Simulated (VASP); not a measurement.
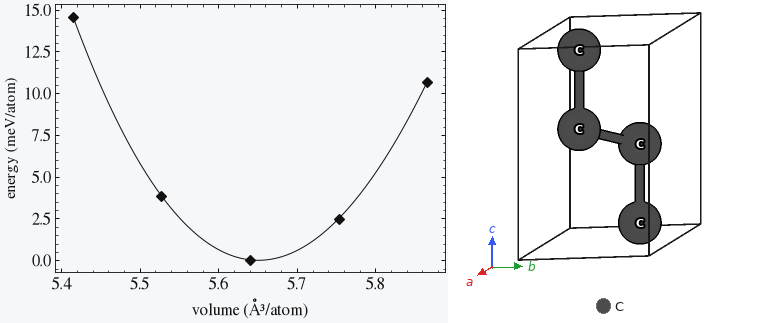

The picture above shows the energy against volume for C, space group P6_3/mmc (No. 194). The conventional cell is drawn beside the plot.

The given structure:
```cif
data_structure
_symmetry_space_group_name_H-M 'P 1'
_symmetry_Int_Tables_number 1
_cell_length_a 2.5017
_cell_length_b 2.5017
_cell_length_c 4.1626
_cell_angle_alpha 90.000
_cell_angle_beta 90.000
_cell_angle_gamma 120.000
_cell_volume 22.56
loop_
_atom_site_label
_atom_site_type_symbol
_atom_site_fract_x
_atom_site_fract_y
_atom_site_fract_z
_atom_site_occupancy
C1 C 0.66667 0.33333 0.93721 1
C2 C 0.33333 0.66667 0.43721 1
C3 C 0.66667 0.33333 0.56279 1
C4 C 0.33333 0.66667 0.06279 1
```

How it was computed, with VASP 6.6.1: plane-wave DFT, no spin polarisation; energies at scaled volumes of the given cell, shape and fractions fixed, counted from the fit's minimum, third-order Birch-Murnaghan fit. Level: PBE with D3(BJ).

```
       setting                                 value
        k mesh                               10×10×6
   occupations                              Gaussian
smearing width                               0.02 eV
    potentials  VASP PAW PBE potentials, recommended
   wave cutoff                                520 eV
```

From this curve and the settings, what does the calculation give for the pressure at the same points?

The pressure falls from 20.24 GPa at volume 5.4148 Å³/atom to −15.69 GPa at 5.8661 Å³/atom, and changes sign near 5.65 Å³/atom.

```json
{"volume (Å³/atom)": "5.4148", "pressure (GPa)": "20.24"}
{"volume (Å³/atom)": "5.5276", "pressure (GPa)": "9.95"}
{"volume (Å³/atom)": "5.6404", "pressure (GPa)": "0.60"}
{"volume (Å³/atom)": "5.7532", "pressure (GPa)": "-7.93"}
{"volume (Å³/atom)": "5.8661", "pressure (GPa)": "-15.69"}
```

Keep in mind: shape and atomic fractions are frozen while scaling, which makes layered, chain and framework solids too stiff.

Run times: 6 timed runs behind this (PBE+D3(BJ) equation of state; inputs of 4 atoms) needed 6.9 to 47 s of wall time each (median 11 s), on 2 MPI ranks of Intel Xeon Platinum 8259CL (Skylake/Cascade Lake). Launch command: `mpirun -np 2 vasp_std > vasp.out`. The hosts were shared with other jobs.
